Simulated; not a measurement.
## Single-point calculation, with input and output: EuCd2P2

The run: single-point calculation of EuCd2P2 (P-3m1, 10 atoms in the cell). Method and program: DFT PBE+U, scalar-relativistic, plane waves, PAW, Ueff = 6 eV on Eu f, spin-polarised.

The structure derives from a Materials Project entry. Figures and captions count atoms from 1; the log counts them from 0 in places.

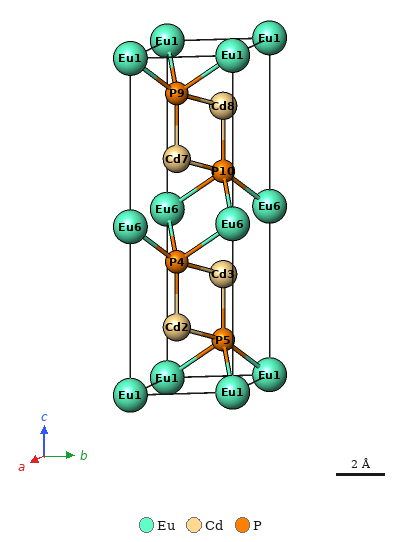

**Figure 1.** The structure as given in the input (ball-and-stick view of the cell of the calculation, seen slightly off an axis; atoms are numbered from 1 in the order of the input).

**Summary**

```csv
quantity,value
outcome,converged
space group (tolerance 0.01 Å),P-3m1 (164)
electrons treated,134
free energy,−53579.1664 eV
Fermi energy,10.735 eV
gap on the k-point mesh,0.38 eV
net moment of the cell,14.00 μB
integrated absolute moment,14.32 μB
pressure,0.05 GPa
largest force (length of the vector),0.052 eV/Å
hardware,"8 threads of Arm Neoverse V2, 24 GiB of memory available, shared host"
wall time,5.3 s (CPU time 35 s)
peak memory,1 GiB
```

**Remarks**

The program warns: the state was not tested for a lower one. DFT+U on an f shell has many self-consistent states, and spin–orbit coupling is left out here.

**The input**
```yaml
crystal:
  lattice:
    - [4.3646805599, 0.0, 0.0]
    - [-2.18234028, 3.7799242443, 0.0]
    - [0.0, 0.0, 14.4265483775]
  atoms:
    - { symbol: Eu, position: [0.0, 0.0, 0.0], spin: 7.0 }
    - { symbol: Cd, position: [0.6666666667, 0.3333333333, 0.1813164859] }
    - { symbol: Cd, position: [0.3333333333, 0.6666666667, 0.3186835141] }
    - { symbol: P, position: [0.6666666667, 0.3333333333, 0.3756686056] }
    - { symbol: P, position: [0.3333333333, 0.6666666667, 0.1243313944] }
    - { symbol: Eu, position: [0.0, 0.0, 0.5], spin: 7.0 }
    - { symbol: Cd, position: [0.6666666667, 0.3333333333, 0.6813164859] }
    - { symbol: Cd, position: [0.3333333333, 0.6666666667, 0.8186835141] }
    - { symbol: P, position: [0.6666666667, 0.3333333333, 0.8756686056] }
    - { symbol: P, position: [0.3333333333, 0.6666666667, 0.6243313944] }
basis:
  ecutwfc: 420
  ecutrho_ratio: 4
kpoints:
  mp_grid: { grid: [4, 4, 1] }
hamiltonian:
  xc: pbe
  hubbard: { sites: [{ species: Eu, l: f, u_eff: 6.0 }] }
scf:
  occupations: { method: gaussian, width: 0.05 }
output:
  forces: true
  stress: true
  eigenvalues: true
  populations: true
  hubbard: { sites: [{ species: Eu, l: f }] }
magnetization:
  spin_polarized: true
```

Run as:
```bash
dft run input.yaml --threads 8 --pin off --max-ram 22528MiB --backend cpu --events-out ev --progress --plain --runs-dir out
```

**Output**
```
Eu: projections on atomic orbitals take those of the free atom [Kr 4d10] 4f7 5s2 5p6 5d0 6s2, of charge +0.00 (hamiltonian.pseudopotentials.projection_atoms); the dataset's partial waves leave at most 1.0e-3 of an orbital's norm unspanned inside its sphere
Cd: projections on atomic orbitals take those of the free atom [Ar 3d10] 4s2 4p6 4d10 5s2, of charge +0.00 (hamiltonian.pseudopotentials.projection_atoms); the dataset's partial waves leave at most 1.3e-5 of an orbital's norm unspanned inside its sphere
P: projections on atomic orbitals take those of the free atom [Ne] 3s2 3p3, of charge +0.00 (hamiltonian.pseudopotentials.projection_atoms); the dataset's partial waves leave at most 1.0e-7 of an orbital's norm unspanned inside its sphere
Engine: dft, aarch64-unknown-linux-gnu
Pseudopotentials: kind: paw
Pseudopotential: Eu, paw, valence charge 17, recommended cutoff 420 eV (normal), Eu.paw
Pseudopotential: Cd, paw, valence charge 20, recommended cutoff 420 eV (normal), Cd.paw
Pseudopotential: P, paw, valence charge 5, recommended cutoff 420 eV (normal), P.paw
Functional definition: PBE
  parameter kappa = 0.804
  parameter beta = 0.06672455060314922
  exchange = pbe_x(kappa = kappa, mu = beta*pi^2/3)
  correlation = pbe_c(beta = beta)
Crystal: 10 atoms, lattice volume = 238.012 Å³
Basis set: ecut = 420 eV, 4675 PW (Γ), exchange–correlation on 60×60×200 points (8 copies of the dense FFT grid, shifted against one another)
Bands: 89, of which v1, the nominal top of the filled ones, is band 67 counted from 1 (66 counted from 0)
Symmetry: 24 space group operations
Space group: P-3m1 (ITA 164), of the structure as read, at distance tolerance 6.2e-5 Å
Magnetic group: BNS 164.85 (UNI 1315), of the structure as read, at distance tolerance 6.2e-5 Å
k-points: 4 of 16
Non-local potential: Eu, projectors of the file, l = 0: 3, l = 1: 2, l = 2: 2, l = 3: 3
Non-local potential: Cd, projectors of the file, l = 0: 3, l = 1: 2, l = 2: 2, l = 3: 1
Non-local potential: P, projectors of the file, l = 0: 2, l = 1: 2, l = 2: 2
PAW form: soft (Blöchl's): semilocal exchange-correlation on the pseudo side does not see the compensation charge
PAW one-centre angular grid: Eu, 590 points (default); XC on 64 Gauss nodes
PAW one-centre angular grid: Cd, 590 points (default); XC on 64 Gauss nodes
PAW one-centre angular grid: P, 110 points (default); XC on 64 Gauss nodes
Initial density: superposition of atomic densities (chi_scale 0.1, normalization cell, long waves kept (reshape's long-wave potential 0.18 eV rms))
Initial wavefunctions: pseudopotential atomic-orbital guess
Functional: x = pbe(κ = 0.804, μ = 0.2195149727645171), c = pbe(β = 0.06672455060314922)
SCF iter   1: F=—  HF=-53575.859072 eV  |F-HF|=—  |Δ(HF+E_count)|=         —  Δρ=3.44e-2 (↑3.44e-2 ↓2.32e-2)  dr2=4.99e0  dr2_m=9.33e-1  M=13.927 μB ∫|m|=14.086 μB  β_m=0.30  ethr=3.10e-3  ⟨swp⟩=6.6  Hψ=2780  notcnv=0  defer=1
preconditioner: auto → Resta (q_TF=auto, 2.479 Å⁻¹)  ε∞=5.0  [insulator: Δε(μ)=0.195 eV  Ē_g=11.936 eV  σ=0.050 eV  W_gap=0.59  n_scr=64 (ndim 8)  ℏωp=23.8 eV  f_vac=0.011  D(μ)=0.70/eV (n_scr^D=2)  ε∞_Penn≈5.0]
spin=Collinear: Resta preconditioning applied to the charge; magnetization (m = ρ↑ − ρ↓) channel mixes plain (no charge-response kernel on spin).
SCF iter   2: F=—  HF=-53576.832884 eV  |F-HF|=—  |Δ(HF+E_count)|=   9.74e-1  Δρ=2.25e-2 (↑2.25e-2 ↓1.59e-2)  dr2=2.17e0  dr2_m=4.25e-1  M=13.999 μB ∫|m|=14.166 μB  β_m=0.52  ethr=3.10e-3  ⟨swp⟩=3.4  Hψ=1188  notcnv=0
SCF iter   3: F=—  HF=-53578.827760 eV  |F-HF|=—  |Δ(HF+E_count)|=    1.99e0  Δρ=9.52e-3 (↑9.52e-3 ↓4.27e-3)  dr2=3.33e-1  dr2_m=4.45e-2  M=14.000 μB ∫|m|=14.311 μB  β_m=0.62  ethr=1.62e-3  ⟨swp⟩=5.1  Hψ=2026  notcnv=0
SCF iter   4: F=—  HF=-53579.159858 eV  |F-HF|=—  |Δ(HF+E_count)|=   3.32e-1  Δρ=2.02e-3 (↑2.02e-3 ↓1.51e-3)  dr2=2.29e-2  dr2_m=1.75e-3  M=14.000 μB ∫|m|=14.333 μB  β_m=0.65  ethr=2.49e-4  ⟨swp⟩=5.1  Hψ=1655  notcnv=0  defer=2
SCF iter   5: F=—  HF=-53579.159543 eV  |F-HF|=—  |Δ(HF+E_count)|=   3.15e-4  Δρ=7.23e-4 (↑7.23e-4 ↓6.72e-4)  dr2=5.75e-3  dr2_m=1.37e-4  M=14.000 μB ∫|m|=14.324 μB  β_m=0.82  ethr=1.71e-5  ⟨swp⟩=3.9  Hψ=1105  notcnv=0  defer=1
SCF iter   6: F=—  HF=-53579.166396 eV  |F-HF|=—  |Δ(HF+E_count)|=   6.85e-3  Δρ=6.21e-4 (↑6.21e-4 ↓2.51e-4)  dr2=1.49e-3  dr2_m=1.47e-4  M=14.000 μB ∫|m|=14.319 μB  β_m=0.82  ethr=4.29e-6  ⟨swp⟩=2.5  Hψ=1259  notcnv=0
SCF iter   7: F=—  HF=-53579.166311 eV  |F-HF|=—  |Δ(HF+E_count)|=   8.49e-5  Δρ=8.36e-5 (↑8.11e-5 ↓8.36e-5)  dr2=9.03e-5  dr2_m=6.74e-7  M=14.000 μB ∫|m|=14.322 μB  β_m=0.86  ethr=1.11e-6  ⟨swp⟩=2.6  Hψ=1237  notcnv=0
SCF iter   8: F=—  HF=-53579.166360 eV  |F-HF|=—  |Δ(HF+E_count)|=   4.90e-5  Δρ=7.18e-5 (↑7.18e-5 ↓3.82e-5)  dr2=2.53e-5  dr2_m=1.63e-6  M=14.000 μB ∫|m|=14.323 μB  β_m=0.93  ethr=6.74e-8  ⟨swp⟩=2.0  Hψ=1203  notcnv=0
Initial density: handed on by an earlier stage of this run
iter 1 solved again at ethr=1.95e-8 eV; its pass at ethr=7.46e-7 eV (dr2=2.62e-5 eV) is discarded
SCF iter   1: F=—  HF=-53579.166367 eV  |F-HF|=—  |Δ(HF+E_count)|=         —  Δρ=4.81e-5 (↑4.81e-5 ↓3.83e-5)  dr2=1.84e-5  dr2_m=2.92e-7  M=14.000 μB ∫|m|=14.322 μB  ethr=1.95e-8  ⟨swp⟩=3.6  Hψ=6036  notcnv=0
iteration 1: the SCF starts in the orbital order of the open f shells that the search before it chose, by its bands or by converging an SCF in each of two, with that order's moments; no other order was found more than 0.2 meV higher (one found slightly lower counts as degenerate)
preconditioner: auto → Resta (q_TF=auto, 2.479 Å⁻¹)  ε∞=4.9  [insulator: Δε(μ)=0.388 eV  Ē_g=12.115 eV  σ=0.050 eV  W_gap=1.00  n_scr=64 (ndim 8)  ℏωp=23.8 eV  f_vac=0.029  D(μ)=0.00/eV (n_scr^D=0)  ε∞_Penn≈4.9]
spin=Collinear: Resta preconditioning applied to the charge; magnetization (m = ρ↑ − ρ↓) channel mixes plain (no charge-response kernel on spin).
SCF iter   2: F=—  HF=-53579.166400 eV  |F-HF|=—  |Δ(HF+E_count)|=   3.24e-5  Δρ=5.82e-5 (↑5.82e-5 ↓3.56e-5)  dr2=5.15e-5  dr2_m=9.69e-7  M=14.000 μB ∫|m|=14.322 μB  β_m=0.30  ethr=1.37e-8  ⟨swp⟩=2.4  Hψ=1227  notcnv=0
SCF iter   3: F=—  HF=-53579.166391 eV  |F-HF|=—  |Δ(HF+E_count)|=   9.03e-6  Δρ=1.81e-5 (↑1.81e-5 ↓1.62e-5)  dr2=1.31e-5  dr2_m=2.28e-8  M=14.000 μB ∫|m|=14.322 μB  β_m=0.38  ethr=1.37e-8  ⟨swp⟩=2.9  Hψ=1081  notcnv=0
SCF iter   4: F=—  HF=-53579.166388 eV  |F-HF|=—  |Δ(HF+E_count)|=   2.37e-6  Δρ=3.96e-6 (↑3.93e-6 ↓3.96e-6)  dr2=8.88e-7  dr2_m=1.71e-9  M=14.000 μB ∫|m|=14.322 μB  β_m=0.44  ethr=9.78e-9  ⟨swp⟩=2.0  Hψ=805  notcnv=0
SCF iter   5: F=-53579.166388 eV  HF=-53579.166388 eV  |F-HF|=4.63e-8  |Δ(HF+E_count)|=   3.30e-8  Δρ=2.55e-6 (↑2.55e-6 ↓2.22e-6)  dr2=5.45e-8  dr2_m=1.10e-9  M=14.000 μB ∫|m|=14.322 μB  ethr=7.46e-11  ⟨swp⟩=6.9  Hψ=3444  notcnv=0
SCF 1 converged in 5 iterations: F = -53579.166388 eV  dr2 = 5.45e-8
  greatest PAW one-centre occupation: 1.000 electrons in one spin orbital (limit 2), on the Cd atom at site 7 (counted from 0), in its partial waves of l = 0
SCF converged after 13 iterations (8 of them in the search for the orbital order of the open f shells)
Magnetization: 14.0000 μB (74.0000 up, 60.0000 down)
Absolute magnetization: 14.3245 μB (∫|ρ↑−ρ↓|, with the PAW one-centre terms)
Spin contamination: 0.0222 ħ² per cell (⟨S²⟩ above its minimum at these occupations)
Per-site moments (μB) at R_I (Å): [(6.889201161028881, 1.2759131012644527), (-0.0037842507933427785, 1.0933966620772193), (-0.0037842507933428847, 1.0933966620772193), (-0.026002448893826777, 1.0933966620772193), (-0.026002448893826812, 1.0933966620772193), (6.889201161028878, 1.2759131012644525), (-0.0037842507933427937, 1.0933966620772193), (-0.0037842507933428366, 1.0933966620772193), (-0.026002448893826562, 1.0933966620772193), (-0.026002448893826437, 1.0933966620772193)]
Free energy (F): -53579.166388 eV
Harris-Foulkes:  -53579.166388 eV  (|F-HF|=4.63e-8)
Internal energy: -53579.166388 eV  (E = F + TS)
E sigma→0 (E₀):  -53579.166388 eV
Fermi energy:    10.735362 eV
--- Per-component energies (eV) ---
  E_band       = -1832.666377
  E_kinetic    = 2997.740953
  E_local      = -19159.657508  (includes V_loc(G=0)·N_el)
  E_nonlocal   = 1226.738862
  E_hartree    = 8659.899027
  E_xc         = -1307.739121
  E_vxc        = -1536.029568  (∫ρ·V_xc dr)
  E_hubbard    = 0.233706  (on-site DFT+U / exact-exchange correction)
  E_vhub       = -41.460280  (the Hubbard potential's part of the band-sum identity)
  E_paw        = -31390.569501  (= ΣΔE_a)
  E_vpaw       = -2639.801700  (= ΣTr[D̂ρ^β])
  E_aug_tail   = 0.000065  (compensation charges beyond the density's cutoff)
  E_ewald      = -14605.812871
  E_smearing   = -0.000000  (= −TS)
  E_closure    = 0.000000  (closes the sum)
  Σ components = -53579.166388   (vs F -53579.166388, Δ=0.00e0)
--- Forces (eV/Å), atoms counted from 1 ---
  atom   1  Eu     0.00000000     0.00000000     0.00000000
  atom   2  Cd     0.00000000    -0.00000000     0.02501423
  atom   3  Cd    -0.00000000     0.00000000    -0.02501423
  atom   4  P      0.00000000    -0.00000000     0.05212740
  atom   5  P     -0.00000000     0.00000000    -0.05212740
  atom   6  Eu     0.00000000     0.00000000     0.00000000
  atom   7  Cd     0.00000000    -0.00000000     0.02501423
  atom   8  Cd    -0.00000000     0.00000000    -0.02501423
  atom   9  P      0.00000000    -0.00000000     0.05212740
  atom  10  P     -0.00000000     0.00000000    -0.05212740
  max |Σ_I F_I| component: 8.33e-17 eV/Å
--- Stress (GPa, compression-positive) ---
        0.075293      -0.000000      -0.000000
       -0.000000       0.075293      -0.000000
       -0.000000      -0.000000      -0.009637
  P = ⅓ Tr σ = 0.0470 GPa (0.470 kbar)
--- Band table (eV; the first three rows and the last of 8) ---
  k-point 0 ↑: bands = ["-92.2073", "-92.2072", "-92.2064", "-92.2063", "-53.2784", "-53.2784", "-53.2717", "-53.2717", "-53.2650", "-53.2650", "-53.2650", "-53.2650", "-53.2598", "-53.2598", "-53.2598", "-53.2598", "-29.7859", "-29.7859", "-8.7606", "-8.7595", "-8.6061", "-8.6061", "-8.6061", "-8.6061", "-0.5238", "-0.2349", "-0.1676", "0.0380", "1.5031", "1.5031", "1.5091", "1.5091", "1.5324", "1.5324", "1.5395", "1.5395", "1.8481", "1.8481", "1.8539", "1.8539", "1.9195", "1.9881", "2.0125", "2.1389", "2.1389", "2.1469", "2.1469", "2.2985", "5.6049", "6.4937", "8.3718", "8.3759", "8.4034", "8.4034", "8.4635", "8.4635", "8.5581", "8.6026", "8.6478", "8.6478", "8.6483", "8.6483", "8.7262", "8.7262", "8.8228", "8.9566", "8.9566", "9.3008", "9.3008", "10.0010", "10.0010", "10.5313", "10.5313", "10.5421", "10.9268", "11.0746", "11.3066", "12.1776", "12.4147", "12.7836", "12.7836", "12.8368", "12.8368", "13.9019", "13.9019", "14.0721", "14.5233", "14.8258", "14.8258"]
  k-point 1 ↑: bands = ["-92.2072", "-92.2071", "-92.2065", "-92.2065", "-53.2779", "-53.2779", "-53.2732", "-53.2732", "-53.2653", "-53.2653", "-53.2639", "-53.2638", "-53.2600", "-53.2600", "-53.2596", "-53.2596", "-29.7834", "-29.7833", "-8.7399", "-8.7393", "-8.6862", "-8.6860", "-8.6234", "-8.6234", "-0.2218", "-0.0757", "-0.0385", "0.0541", "1.5583", "1.5738", "1.5769", "1.5812", "1.6111", "1.6129", "1.6757", "1.6833", "1.8271", "1.8308", "1.8435", "1.8435", "1.9556", "1.9670", "2.0299", "2.0767", "2.1395", "2.1399", "2.3486", "2.5578", "6.2128", "6.3286", "6.9850", "6.9890", "7.7298", "8.2484", "8.3210", "8.3263", "8.4522", "8.4878", "8.5343", "8.5440", "8.6194", "8.6293", "8.6517", "8.6522", "8.6743", "8.7212", "8.8410", "8.9022", "8.9075", "8.9752", "9.1759", "9.6024", "9.6232", "9.6669", "11.7822", "11.8690", "12.2026", "12.4775", "12.8559", "13.4433", "13.6145", "13.8601", "13.9529", "13.9979", "14.0635", "14.2541", "14.2872", "14.3273", "15.4048"]
  k-point 2 ↑: bands = ["-92.2071", "-92.2069", "-92.2068", "-92.2066", "-53.2770", "-53.2769", "-53.2750", "-53.2750", "-53.2656", "-53.2655", "-53.2628", "-53.2628", "-53.2604", "-53.2604", "-53.2594", "-53.2593", "-29.7807", "-29.7807", "-8.7652", "-8.7649", "-8.7180", "-8.7179", "-8.6408", "-8.6408", "-0.0049", "0.0046", "0.0968", "0.1159", "1.6069", "1.6133", "1.6506", "1.6690", "1.7400", "1.7590", "1.7619", "1.7826", "1.8023", "1.8027", "1.8762", "1.8765", "1.9043", "1.9159", "2.1371", "2.1448", "2.5101", "2.5520", "2.5688", "2.5866", "5.3962", "5.6756", "5.6830", "6.3298", "7.7801", "7.9322", "7.9914", "8.0166", "8.2185", "8.3567", "8.4174", "8.6151", "8.6166", "8.6200", "8.6341", "8.6585", "8.6696", "8.6709", "8.6730", "8.6850", "8.7032", "8.7897", "8.8388", "9.0335", "9.6288", "9.7659", "11.2810", "11.4076", "12.2537", "12.4573", "13.0386", "13.1171", "13.2078", "14.2078", "15.0666", "15.0852", "15.1060", "15.1060", "15.1994", "15.3098", "15.5748"]
  k-point 3 ↓: bands = ["-92.2076", "-92.2076", "-92.2073", "-92.2073", "-53.2771", "-53.2771", "-53.2752", "-53.2752", "-53.2669", "-53.2669", "-53.2635", "-53.2635", "-53.2619", "-53.2618", "-53.2605", "-53.2605", "-26.6455", "-26.6455", "-6.4538", "-6.4528", "-6.4085", "-6.4081", "-6.3569", "-6.3567", "0.0383", "0.0651", "0.0688", "0.1050", "1.5880", "1.6022", "1.6585", "1.6749", "1.7087", "1.7107", "1.7748", "1.7846", "1.8317", "1.8399", "1.8486", "1.8569", "1.9270", "1.9334", "2.0867", "2.1079", "2.3938", "2.4193", "2.7371", "2.7636", "5.9571", "6.0624", "6.1222", "6.1786", "7.2622", "7.5667", "7.8753", "8.3219", "8.4895", "8.5214", "9.0439", "9.0792", "12.4877", "12.6862", "12.7612", "13.4642", "13.5865", "13.8112", "13.9751", "14.1560", "14.4444", "14.6030", "14.6528", "15.7049", "16.0036", "16.1515", "16.1850", "16.6073", "16.6271", "16.8215", "17.4499", "17.4707", "17.7008", "17.7383", "17.8784", "18.6371", "18.6639", "18.7626", "19.0340", "19.2794", "19.2872"]
Occupation matrices written to [file]
--- Löwdin populations: 10 sites ---
  site symbol       q [e]    m [muB]
     0     Eu     17.0190     7.0852
     1     Cd     18.7669    -0.0044
     2     Cd     18.7669    -0.0044
     3      P      5.9925    -0.0408
     4      P      5.9925    -0.0408
     5     Eu     17.0190     7.0852
     6     Cd     18.7669    -0.0044
     7     Cd     18.7669    -0.0044
     8      P      5.9925    -0.0408
     9      P      5.9925    -0.0408
  spilling = 0.006898 (of n_electrons = 134.000000)
--- Occupation matrices: 2 shells (run DFT+U table (all-electron-ortho-atomic); ε = 6.02e-4) ---
  Eu0 f_4F: site group D3d (-3m)
  Eu0 f_4F up     Tr n = 6.9744  λ = 0.994 0.994 0.995 0.998 0.998 0.998 0.998  [3× y(3x2-y2) 0.30 Eu(0.67) | 4× x(x2-3y2) 0.25 Eu(0.50)]
  Eu0 f_4F dn     Tr n = 0.0135  λ = 0.000 0.001 0.002 0.002 0.003 0.003 0.003  [z3 0.56 A2u(1.00) | 3× x(x2-3y2) 0.33 Eu(0.67) | 3× z(x2-y2) 0.33 Eu(0.67)]
  Eu5 f_4F: site group D3d (-3m)
  Eu5 f_4F up     Tr n = 6.9744  λ = 0.994 0.994 0.995 0.998 0.998 0.998 0.998  [3× y(3x2-y2) 0.30 Eu(0.67) | 4× x(x2-3y2) 0.25 Eu(0.50)]
  Eu5 f_4F dn     Tr n = 0.0135  λ = 0.000 0.001 0.002 0.002 0.003 0.003 0.003  [z3 0.56 A2u(1.00) | 3× x(x2-3y2) 0.33 Eu(0.67) | 3× z(x2-y2) 0.33 Eu(0.67)]
  Tr n, λ and their labels are of the run-group-symmetrised matrices; stabiliser: 24 of 48 elements of G0×{1,Θ} (closed), max defect 3.9e-15 at τ = 1.3e-4
```

**File populations.tsv**
```
# site	symbol	l	j	q_up	q_dn
# orbitals = lowdin
# n_electrons = 134.000000
# spilling = 0.006898
# projection_atom_Eu: [Kr 4d10] 4f7 5s2 5p6 5d0 6s2
# projection_atom_Cd: [Ar 3d10] 4s2 4p6 4d10 5s2
# projection_atom_P: [Ne] 3s2 3p3
0	Eu	0_5S	-	0.985459	0.988228
0	Eu	0_6S	-	0.220792	0.202874
0	Eu	1_5P	-	2.994250	2.989321
0	Eu	2_5D	-	0.874877	0.768655
0	Eu	3_4F	-	6.976719	0.017776
1	Cd	0_4S	-	0.996176	0.996117
1	Cd	0_5S	-	0.406543	0.410532
1	Cd	1_4P	-	2.998650	2.998626
1	Cd	2_4D	-	4.979864	4.980401
2	Cd	0_4S	-	0.996176	0.996117
2	Cd	0_5S	-	0.406543	0.410532
2	Cd	1_4P	-	2.998650	2.998626
2	Cd	2_4D	-	4.979864	4.980401
3	P	0_3S	-	0.807629	0.812243
3	P	1_3P	-	2.168251	2.204393
4	P	0_3S	-	0.807629	0.812243
4	P	1_3P	-	2.168251	2.204393
5	Eu	0_5S	-	0.985459	0.988228
5	Eu	0_6S	-	0.220792	0.202874
5	Eu	1_5P	-	2.994250	2.989321
5	Eu	2_5D	-	0.874877	0.768655
5	Eu	3_4F	-	6.976719	0.017776
6	Cd	0_4S	-	0.996176	0.996117
6	Cd	0_5S	-	0.406543	0.410532
6	Cd	1_4P	-	2.998650	2.998626
6	Cd	2_4D	-	4.979864	4.980401
7	Cd	0_4S	-	0.996176	0.996117
7	Cd	0_5S	-	0.406543	0.410532
7	Cd	1_4P	-	2.998650	2.998626
7	Cd	2_4D	-	4.979864	4.980401
8	P	0_3S	-	0.807629	0.812243
8	P	1_3P	-	2.168251	2.204393
9	P	0_3S	-	0.807629	0.812243
9	P	1_3P	-	2.168251	2.204393
```

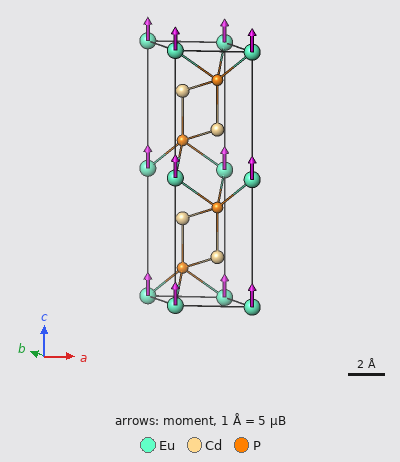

**Figure 2.** Magnetic moments of the sites as pink arrows (ball-and-stick view of the cell of the calculation, seen slightly off an axis); small moments hardly show. The run is collinear, so the axis drawn is arbitrary. Site moments: Eu1, Eu6 (6.89 μB). They are counted near the atoms and needn't add up to the moment of the cell. Atoms are counted from 1 in the order of the input.
